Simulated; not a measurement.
## KMgH3 (Pm-3m): from the cell to its phonons

The cell of KMgH3 (Pm-3m) is at rest. What are its phonons?

Main program and level: unnamed code; DFT LDA, scalar-relativistic, plane waves, PseudoDojo norm-conserving pseudopotentials.

**1. Starting point**

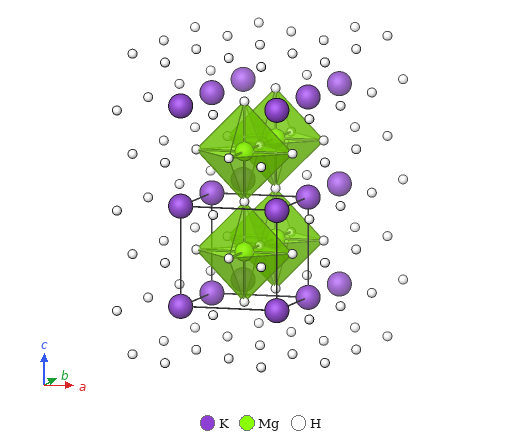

The cell as given, slightly off an axis (potassium purple, magnesium green, hydrogen white). 1×2×2 cells are drawn. Some periodic images of atoms are drawn too.

**2. Linear response at the zone centre**

The cell comes from relaxations at this level that are not shown. The zone centre is the only wavevector solved here; it holds the modes that light can see, as far as symmetry allows. The response to a homogeneous field gives the Born charges and the dielectric tensor, and its change with displacement the Raman tensors.

input.yaml reads:

```yaml
crystal:
  lattice:
    - [3.9141978638, 0.0, 0.0]
    - [0.0, 3.9141978638, 0.0]
    - [0.0, 0.0, 3.9141978638]
  atoms:
    - { symbol: K, position: [0.0, 0.0, 0.0] }
    - { symbol: Mg, position: [0.5, 0.5, 0.5] }
    - { symbol: H, position: [0.0, 0.5, 0.5] }
    - { symbol: H, position: [0.5, 0.0, 0.5] }
    - { symbol: H, position: [0.5, 0.5, 0.0] }
kpoints:
  mp_grid: { grid: [8, 8, 8] }
hamiltonian:
  xc: lda
  pseudopotentials: { kind: nc, accuracy: standard }
scf:
  occupations: { method: fixed }
output:
  eigenvalues: true
phonons:
  method: dfpt
  dielectric: true
  rigid_motions: translations
  raman: true
```

Launch:

```
dft run input.yaml --threads 4 --pin off --max-ram 7168MiB --backend cpu --events-out ev --progress --plain --runs-dir out
```

Then come: another isotope, element H, natural mass 1.008 amu; isotope substitution, element K, natural mass 39.0983 amu; another isotope, element Mg, natural mass 24.305 amu. Settings of the main run: cutoff 1142.88 eV, 8×8×8 k-mesh, fixed occupations.

**Question.** What will these runs give for the highest optical mode at the zone centre and top of the zone-centre spectrum with the field?

The structure is stable against zone-centre distortions, since no mode there is imaginary; other wavevectors were not solved, so zone-boundary instabilities are untested. Without the field, the optical modes at Γ span 196 to 1271 cm⁻¹. No dispersion was computed.

```
volume per atom                                         : 12.0 Å³
gap on the k-mesh                                       : 2.33 eV
highest optical mode at the zone centre (no LO-TO term) : 1271 cm⁻¹
top of the zone-centre spectrum with the field          : 1366 cm⁻¹
lowest optical zone-centre mode                         : 196 cm⁻¹
mean high-frequency dielectric constant                 : 3.81
mean static dielectric constant                         : 9.00
largest Born charge (third of the trace)                : 1.84 e
imaginary modes at Γ (the only wavevector solved)       : none
```

The highest mode in this list at Γ, 1270.7 cm⁻¹, is mostly motion of H (99 % of the kinetic energy). With the macroscopic field of the longitudinal modes the top of the zone-centre spectrum lies at 1366 cm⁻¹, against 1271 cm⁻¹ without it. Lattice motion raises the mean dielectric constant from 3.810 to 8.998. The strongest infrared line is at 595 cm⁻¹. No mode is Raman active to first order. These are harmonic frequencies at zero temperature: anharmonic shifts, linewidths and thermal expansion are left out.

Cost of the run (DFPT phonons and Raman tensors, LDA, KMgH3, 5 atoms, k-mesh 8×8×8, cutoff 1142.9 eV): 7.4 min of wall time on 4 threads of Arm Neoverse N1, shared host.

[Logs are printed without paths, hosts, clocks, repeated set-up lines and the standing remarks that a program may print on its own settings, such as how far it seeks lower states.]

[Hosts, paths, dates, database ids (printed as entryN), source tags and the programs' standing remarks are cut or masked in the printed files.]
